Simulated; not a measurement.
# Magnetic state of Gd2SO2 from several starts

Does Gd2SO2 prefer parallel or opposed moments?

Program: an electronic-structure code. Level of theory: PBEsol with U = 6 eV on Gd f; plane-wave spin-polarised DFT, collinear, default PAW files, self-consistent single point. Results are calculated unless marked as measured.

**1. Set-up**

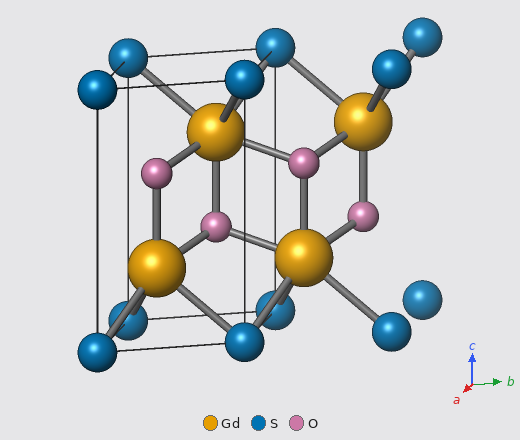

The cell as given, slightly off an axis (gadolinium orange, sulfur blue, oxygen pink). 1×2×1 cells are drawn. Bonds to atoms that aren't drawn are left out. Some periodic images of atoms are drawn too.

**2. Start 1: ferro ++**

The first start has every moment pointing the same way.

Contents of input.yaml:

```yaml
crystal:
  lattice:
    - [3.851, 0.0, 0.0]
    - [-1.9255, 3.33506383, 0.0]
    - [0.0, 0.0, 6.664]
  atoms:
    - { symbol: Gd, position: [0.6666666667, 0.3333333333, 0.268], spin: 7.0 }
    - { symbol: Gd, position: [0.3333333333, 0.6666666667, 0.732], spin: 7.0 }
    - { symbol: S, position: [0.0, 0.0, 0.0] }
    - { symbol: O, position: [0.3333333333, 0.6666666667, 0.372] }
    - { symbol: O, position: [0.6666666667, 0.3333333333, 0.628] }
magnetization:
  spin_polarized: true
kpoints:
  mp_grid: { grid: [8, 8, 4] }
hamiltonian:
  xc: pbesol
  hubbard:
    sites: [{ species: Gd, l: f, u_eff: 6.0 }]
    projectors: ortho-atomic
scf:
  occupations: { method: fermi_dirac, width: 0.05 }
  lower_state_search: "off"
checkpoint:
  write: ground.run
  compress: false
  write_wavefunctions: false
  write_every: 100000
```

The run is started by

```sh
$ dft run input.yaml --threads 4 --pin off --max-ram 8192MiB --backend cpu --events-out ev --progress --plain --runs-dir out
```

Numbers of over 12 decimals in the logs are rounded to 6 here.

The log of the run:

```text
Engine: dft, aarch64-unknown-linux-gnu
Pseudopotentials: kind: paw
Pseudopotential: Gd, paw, valence charge 18, recommended cutoff 420 eV (normal), Gd.paw
Pseudopotential: S, paw, valence charge 6, recommended cutoff 420 eV (normal), S.paw
Pseudopotential: O, paw, valence charge 6, recommended cutoff 420 eV (normal), O.paw
Functional definition: PBEsol
  exchange = pbesol_x
  correlation = pbesol_c
Crystal: 5 atoms, lattice volume = 85.588 Å³
Basis set: ecut = 420 eV, 1655 PW (Γ)
Bands: 41, of which v1, the nominal top of the filled ones, is band 27 counted from 1 (26 counted from 0)
Symmetry: 12 space group operations
Space group: P-3m1 (ITA 164), of the structure as read, at distance tolerance 4.4e-5 Å
Magnetic group: BNS 164.85 (UNI 1315), of the structure as read, at distance tolerance 4.4e-5 Å
k-points: 35 of 256
Non-local potential: Gd, projectors of the file, l = 0: 3, l = 1: 2, l = 2: 2, l = 3: 3
Non-local potential: S, projectors of the file, l = 0: 2, l = 1: 2, l = 2: 2
Non-local potential: O, projectors of the file, l = 0: 2, l = 1: 2, l = 2: 1
PAW form: soft (Blöchl's): semilocal exchange-correlation on the pseudo side does not see the compensation charge
PAW frozen core: Gd, regenerated for the run's functional, and the local potential with it (the file was generated under x = pbe(κ = 0.804, μ = 0.219515), c = pbe(β = 0.066725))
PAW frozen core: S, regenerated for the run's functional, and the local potential with it (the file was generated under x = pbe(κ = 0.804, μ = 0.219515), c = pbe(β = 0.066725))
PAW frozen core: O, regenerated for the run's functional, and the local potential with it (the file was generated under x = pbe(κ = 0.804, μ = 0.219515), c = pbe(β = 0.066725))
PAW one-centre angular grid: Gd, 590 points (default); XC on 64 Gauss nodes
PAW one-centre angular grid: S, 110 points (default); XC on 64 Gauss nodes
PAW one-centre angular grid: O, 110 points (default); XC on 64 Gauss nodes
Initial density: superposition of atomic densities (chi_scale 0.1, normalization cell, long waves kept (reshape's long-wave potential 0.32 eV rms))
Starting moments: Σ|m| = 14 μB on 2 of 5 sites
Initial wavefunctions: pseudopotential atomic-orbital guess
Functional: x = pbesol(κ = 0.804, μ = 0.123457), c = pbesol(β = 0.046)
SCF iter   1: F=—  HF=-20467.651746 eV  |F-HF|=—  |Δ(HF+E_count)|=         —  Δρ=2.50e-1 (↑2.27e-1 ↓2.50e-1)  dr2=9.73e0  dr2_m=4.29e1  M=14.000 μB ∫|m|=14.781 μB  β_m=1.00  ethr=3.10e-3  ⟨swp⟩=5.9  Hψ=11047  notcnv=0
preconditioner: auto → Resta (q_TF=auto, 2.527 Å⁻¹)  ε∞=5.7  [insulator: Δε(μ)=1.392 eV  Ē_g=13.041 eV  σ=0.050 eV  W_gap=1.00  n_scr=22 (ndim 8)  ℏωp=28.4 eV  f_vac=0.000  D(μ)=0.00/eV (n_scr^D=0)  ε∞_Penn≈5.7]
spin=Collinear: Resta preconditioning applied to the charge; magnetization (m = ρ↑ − ρ↓) channel mixes plain (no charge-response kernel on spin).
SCF iter   2: F=—  HF=-20459.774393 eV  |F-HF|=—  |Δ(HF+E_count)|=    7.88e0  Δρ=3.18e-2 (↑2.01e-2 ↓3.18e-2)  dr2=1.88e0  dr2_m=2.65e-1  M=14.000 μB ∫|m|=14.428 μB  β_m=1.00  ethr=3.10e-3  ⟨swp⟩=2.9  Hψ=6495  notcnv=0  defer=256
SCF iter   3: F=—  HF=-20465.777730 eV  |F-HF|=—  |Δ(HF+E_count)|=    6.00e0  Δρ=1.18e-2 (↑1.18e-2 ↓9.60e-3)  dr2=6.34e-1  dr2_m=4.67e-3  M=14.000 μB ∫|m|=14.301 μB  β_m=1.00  ethr=3.10e-3  ⟨swp⟩=3.3  Hψ=5752  notcnv=0  defer=246
SCF iter   4: F=—  HF=-20469.416639 eV  |F-HF|=—  |Δ(HF+E_count)|=    3.64e0  Δρ=4.88e-3 (↑4.88e-3 ↓3.79e-3)  dr2=7.13e-2  dr2_m=3.36e-3  M=14.000 μB ∫|m|=14.273 μB  β_m=0.30  ethr=1.17e-3  ⟨swp⟩=3.5  Hψ=6246  notcnv=0  defer=245
SCF iter   5: F=—  HF=-20471.139607 eV  |F-HF|=—  |Δ(HF+E_count)|=    1.72e0  Δρ=3.70e-3 (↑3.70e-3 ↓3.33e-3)  dr2=2.62e-2  dr2_m=3.47e-3  M=14.000 μB ∫|m|=14.267 μB  β_m=0.30  ethr=1.32e-4  ⟨swp⟩=3.2  Hψ=6615  notcnv=0  defer=232
Mixer restart at iter 5: flushing history
spin-set hold released at iteration 5 (site moments contracting): the magnetisation degrees of freedom join the quasi-Newton model from the next iteration; the mixer history was flushed
SCF iter   6: F=—  HF=-20471.944702 eV  |F-HF|=—  |Δ(HF+E_count)|=   8.05e-1  Δρ=3.05e-3 (↑2.89e-3 ↓3.05e-3)  dr2=1.59e-2  dr2_m=3.46e-3  M=14.000 μB ∫|m|=14.262 μB  β_m=0.65  ethr=4.86e-5  ⟨swp⟩=2.7  Hψ=5583  notcnv=0  defer=232
SCF iter   7: F=—  HF=-20472.740116 eV  |F-HF|=—  |Δ(HF+E_count)|=   7.95e-1  Δρ=1.80e-3 (↑1.80e-3 ↓8.84e-4)  dr2=2.84e-3  dr2_m=1.19e-3  M=14.000 μB ∫|m|=14.253 μB  β_m=0.67  ethr=2.94e-5  ⟨swp⟩=3.5  Hψ=6443  notcnv=0  defer=232
SCF iter   8: F=—  HF=-20472.740091 eV  |F-HF|=—  |Δ(HF+E_count)|=   2.48e-5  Δρ=5.46e-4 (↑4.03e-4 ↓5.46e-4)  dr2=9.83e-4  dr2_m=8.99e-5  M=14.000 μB ∫|m|=14.254 μB  β_m=0.73  ethr=5.26e-6  ⟨swp⟩=2.5  Hψ=5260  notcnv=0  defer=230
SCF iter   9: F=—  HF=-20472.740331 eV  |F-HF|=—  |Δ(HF+E_count)|=   2.40e-4  Δρ=3.34e-4 (↑3.34e-4 ↓2.11e-4)  dr2=3.72e-4  dr2_m=2.29e-5  M=14.000 μB ∫|m|=14.254 μB  β_m=0.81  ethr=1.82e-6  ⟨swp⟩=2.4  Hψ=4726  notcnv=0  defer=230
SCF iter  10: F=—  HF=-20472.740442 eV  |F-HF|=—  |Δ(HF+E_count)|=   1.11e-4  Δρ=1.53e-4 (↑1.53e-4 ↓1.37e-4)  dr2=1.02e-4  dr2_m=1.73e-6  M=14.000 μB ∫|m|=14.255 μB  β_m=0.87  ethr=6.89e-7  ⟨swp⟩=2.8  Hψ=4330  notcnv=0  defer=230
SCF iter  11: F=—  HF=-20472.740477 eV  |F-HF|=—  |Δ(HF+E_count)|=   3.59e-5  Δρ=1.21e-4 (↑1.21e-4 ↓1.19e-4)  dr2=4.70e-5  dr2_m=7.78e-9  M=14.000 μB ∫|m|=14.255 μB  β_m=0.73  ethr=1.88e-7  ⟨swp⟩=2.0  Hψ=3970  notcnv=0  defer=230
SCF iter  12: F=—  HF=-20472.740476 eV  |F-HF|=—  |Δ(HF+E_count)|=   1.79e-6  Δρ=1.02e-5 (↑1.02e-5 ↓9.43e-6)  dr2=3.32e-7  dr2_m=5.60e-9  M=14.000 μB ∫|m|=14.255 μB  β_m=0.87  ethr=8.70e-8  ⟨swp⟩=2.0  Hψ=4132  notcnv=0  defer=230
SCF iter  13: F=-20472.740476 eV  HF=-20472.740476 eV  |F-HF|=2.40e-10  |Δ(HF+E_count)|=   1.11e-7  Δρ=1.59e-6 (↑1.23e-6 ↓1.59e-6)  dr2=6.40e-9  dr2_m=3.91e-10  M=14.000 μB ∫|m|=14.255 μB  ethr=1.85e-10  ⟨swp⟩=3.3  Hψ=6867  notcnv=0
SCF 1 converged in 13 iterations: F = -20472.740476 eV  dr2 = 6.40e-9
  greatest PAW one-centre occupation: 0.999 electrons in one spin orbital (limit 2), on the Gd atom at site 1 (counted from 0), in its partial waves of l = 0
SCF converged after 13 iterations
Magnetization: 14.0000 μB (34.0000 up, 20.0000 down)
Absolute magnetization: 14.2549 μB (∫|ρ↑−ρ↓|, with the PAW one-centre terms)
Spin contamination: 0.0165 ħ² per cell (⟨S²⟩ above its minimum at these occupations)
Per-site moments (μB) at R_I (Å): [(6.865955, 0.960667), (6.865955, 0.960667), (-0.034778, 1.176386), (-0.042317, 0.960667), (-0.042317, 0.960667)]
Free energy (F): -20472.740476 eV
Harris-Foulkes:  -20472.740476 eV  (|F-HF|=2.40e-10)
Internal energy: -20472.740476 eV  (E = F + TS)
E sigma→0 (E₀):  -20472.740476 eV
Fermi energy:    12.191197 eV
--- Per-component energies (eV) ---
  E_band       = -29.078286
  E_kinetic    = 1267.316141
  E_local      = -4920.028586  (includes V_loc(G=0)·N_el)
  E_nonlocal   = 701.768354
  E_hartree    = 2016.271627
  E_xc         = -710.093105
  E_vxc        = -785.582744  (∫ρ·V_xc dr)
  E_hubbard    = 0.383990  (on-site DFT+U / exact-exchange correction)
  E_vhub       = -41.519035  (the Hubbard potential's part of the band-sum identity)
  E_paw        = -13579.123571  (= ΣΔE_a)
  E_vpaw       = -283.578172  (= ΣTr[D̂ρ^β])
  E_aug_tail   = 0.004841  (compensation charges beyond the density's cutoff)
  E_ewald      = -5250.695034
  E_core_change = 1.454867  (= ΣΔE_core)
  E_smearing   = -0.000000  (= −TS)
  E_closure    = -0.000000  (closes the sum)
  Σ components = -20472.740476   (vs F -20472.740476, Δ=0.00e0)
Occupation matrices written to <dir>
```

It took 4.7 s on 4 threads of Arm Neoverse V2, shared host; peak memory 0.55 GiB; 16 s of CPU time.

Reading the cycles: dr2 is the Hartree energy of the density residual (eV), the measure of convergence; HF is the Harris–Foulkes estimate of the energy, which meets the free energy F at convergence.

Site moment by atom:

| atom | site moment (μB) |
| --- | --- |
| Gd1 | 6.87 |
| Gd2 | 6.87 |
| S3 | -0.03 |
| O4 | -0.04 |
| O5 | -0.04 |

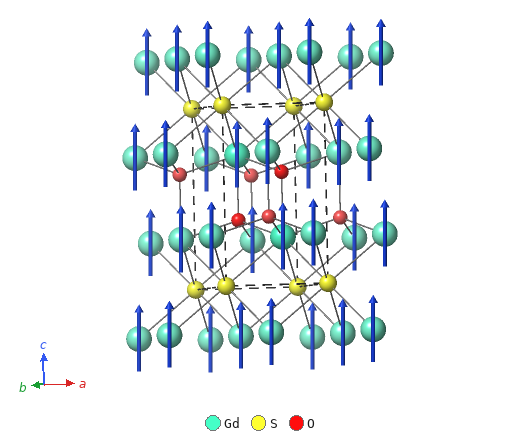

Site moment as arrows, the longest 6.87 μB. Up and down stand for the sign. Arrows give size and sign along the axis of quantisation, drawn up and down the page. Some periodic images of atoms are drawn too.

The run ends ferromagnetic, with moments up to 6.87 μB.

**3. Start 2: antiferro +−**

Now an order with opposed moments, at the same cutoff and smearing.

Edit input.yaml of step 2 so:

```diff
@@ -7,3 +7,3 @@
     - { symbol: Gd, position: [0.6666666667, 0.3333333333, 0.268], spin: 7.0 }
-    - { symbol: Gd, position: [0.3333333333, 0.6666666667, 0.732], spin: 7.0 }
+    - { symbol: Gd, position: [0.3333333333, 0.6666666667, 0.732], spin: -7.0 }
     - { symbol: S, position: [0.0, 0.0, 0.0] }
```

The log of the run:

```text
[...]
Crystal: 5 atoms, lattice volume = 85.588 Å³
Basis set: ecut = 420 eV, 1655 PW (Γ)
Bands: 41, of which v1, the nominal top of the filled ones, is band 27 counted from 1 (26 counted from 0)
Symmetry: 6 space group operations
[...]
k-points: 35 of 256 (time reversal used)
[...]
Starting moments: Σ|m| = 14 μB on 2 of 5 sites
Starting magnetic order: antiferromagnet; an inversion exchanges its spin sublattices: spin-degenerate at every k-point
[...]
SCF iter   1: F=—  HF=-20467.893945 eV  |F-HF|=—  |Δ(HF+E_count)|=         —  Δρ=2.39e-1 (↑2.39e-1 ↓2.39e-1)  dr2=9.85e0  dr2_m=4.29e1  M=-0.000 μB ∫|m|=14.745 μB  β_m=1.00  ethr=3.10e-3  ⟨swp⟩=6.1  Hψ=11336  notcnv=0
[...]
SCF iter  13: F=-20472.745516 eV  HF=-20472.745516 eV  |F-HF|=1.82e-9  |Δ(HF+E_count)|=   8.66e-8  Δρ=1.54e-6 (↑1.54e-6 ↓1.54e-6)  dr2=6.84e-9  dr2_m=5.79e-10  M=0.000 μB ∫|m|=14.237 μB  ethr=1.85e-10  ⟨swp⟩=3.4  Hψ=7111  notcnv=0
SCF 1 converged in 13 iterations: F = -20472.745516 eV  dr2 = 6.84e-9
[...]
SCF converged after 13 iterations
Magnetization: 0.0000 μB (27.0000 up, 27.0000 down)
Absolute magnetization: 14.2375 μB (∫|ρ↑−ρ↓|, with the PAW one-centre terms)
[...]
Per-site moments (μB) at R_I (Å): [(6.868644, 0.960667), (-6.868644, 0.960667), (1.4309667285926235e-9, 1.176386), (-0.025819, 0.960667), (0.025819, 0.960667)]
Free energy (F): -20472.745516 eV
[...]
Internal energy: -20472.745516 eV  (E = F + TS)
E sigma→0 (E₀):  -20472.745516 eV
Fermi energy:    12.196708 eV
[...]
Occupation matrices written to <dir>
```

The job ended after 7.1 s (4 threads; peak memory 0.53 GiB; 27 s of CPU time).

Site moment by atom:

```
atom  site moment (μB)
 Gd1              6.87
 Gd2             -6.87
  S3              0.00
  O4             -0.03
  O5              0.03
```

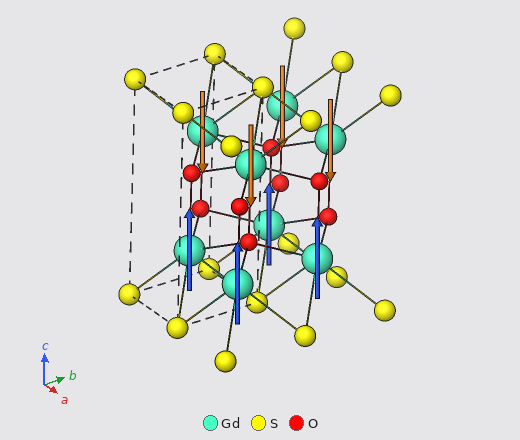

Site moment as arrows, the longest 6.87 μB. Up and down stand for the sign. Arrows give size and sign along the axis of quantisation, drawn up and down the page. The two directions have two colours. Bonds to atoms that aren't drawn are left out. 2×2×1 cells are drawn. Some periodic images of atoms are drawn too.

The run ends antiferromagnetic, with moments up to 6.87 μB, 1.01 meV an atom below the first run in free energy.

**4. Order 3, typed as antiferro q=(0,1/2,0) +−−+**

Wavevectors q are in fractions of the reciprocal vectors of the first cell as typed.

This order needs a doubled cell of 10 atoms.

input.yaml, the sections that differ from step 3:

```yaml
crystal:
  lattice:
    - [3.851, 0.0, 0.0]
    - [-3.851, 6.67012766, 0.0]
    - [0.0, 0.0, 6.664]
  atoms:
    - { symbol: Gd, position: [0.6666666667, 0.1666666666, 0.268], spin: 7.0 }
    - { symbol: Gd, position: [0.6666666667, 0.6666666666, 0.268], spin: -7.0 }
    - { symbol: Gd, position: [0.3333333333, 0.3333333334, 0.732], spin: -7.0 }
    - { symbol: Gd, position: [0.3333333333, 0.8333333333, 0.732], spin: 7.0 }
    - { symbol: S, position: [0.0, 0.0, 0.0] }
    - { symbol: S, position: [0.0, 0.5, 0.0] }
    - { symbol: O, position: [0.3333333333, 0.3333333334, 0.372] }
    - { symbol: O, position: [0.3333333333, 0.8333333333, 0.372] }
    - { symbol: O, position: [0.6666666667, 0.1666666666, 0.628] }
    - { symbol: O, position: [0.6666666667, 0.6666666666, 0.628] }
kpoints:
  mp_grid: { grid: [8, 4, 4] }
# magnetization, hamiltonian, scf, checkpoint: as in step 3
```

The log of the run:

```text
[...]
Crystal: 10 atoms, lattice volume = 171.176 Å³
Basis set: ecut = 420 eV, 3317 PW (Γ)
Bands: 82, of which v1, the nominal top of the filled ones, is band 54 counted from 1 (53 counted from 0)
Symmetry: 4 space group operations
[...]
k-points: 46 of 128
[...]
Starting moments: Σ|m| = 28 μB on 4 of 10 sites
[...]
Per-site moments (μB) at R_I (Å): [(6.866812, 0.960667), (-6.866812, 0.960667), (-6.866812, 0.960667), (6.866812, 0.960667), (-0.011145, 1.176386), (0.011145, 1.176386), (-0.0034136, 0.960667), (0.00341361, 0.960667), (0.00341361, 0.960667), (-0.0034136, 0.960667)]
Free energy (F): -40945.488461 eV
[...]
Internal energy: -40945.488461 eV  (E = F + TS)
E sigma→0 (E₀):  -40945.488461 eV
Fermi energy:    12.185770 eV
[...]
Occupation matrices written to <dir>
[key lines of the parts left out:]
SCF converged after 14 iterations
Magnetization: 0.0000 μB (54.0000 up, 54.0000 down)
```

Run time: 30 s. Hardware: 4 threads; peak memory 1.5 GiB; 2 min of CPU time.

Site moment by atom:

```csv
atom,site moment (μB)
Gd1,6.87
Gd2,-6.87
Gd3,-6.87
Gd4,6.87
S5,-0.01
S6,0.01
O7,0.00
O8,0.00
O9,0.00
O10,0.00
```

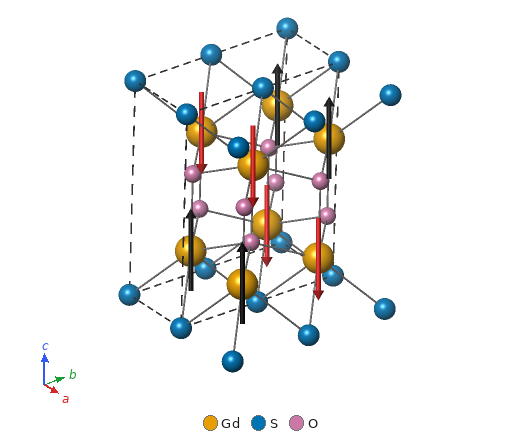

Site moment as arrows, the longest 6.87 μB. Up and down stand for the sign. Arrows give size and sign along the axis of quantisation, drawn up and down the page. The two directions have two colours. Bonds to atoms that aren't drawn are left out. 2×1×1 cells are drawn. Some periodic images of atoms are drawn too.

The run ends antiferromagnetic, with moments up to 6.87 μB, 0.751 meV an atom below the first run in free energy.

(Part 1 of 2 ends here.)

[Logs and program files are shortened in this print: banners, set-up blocks, solver, clock and traceback lines can be left out without a mark of their own.]

[Logs are printed without paths, hosts, clocks, repeated set-up lines and the standing remarks that a program may print on its own settings, such as how far it seeks lower states.]

[Hosts, paths, dates, database ids (printed as entryN), source tags and the programs' standing remarks are cut or masked in the printed files.]

[Where a cell is said to come from a database of computed structures, the database is the Materials Project.]
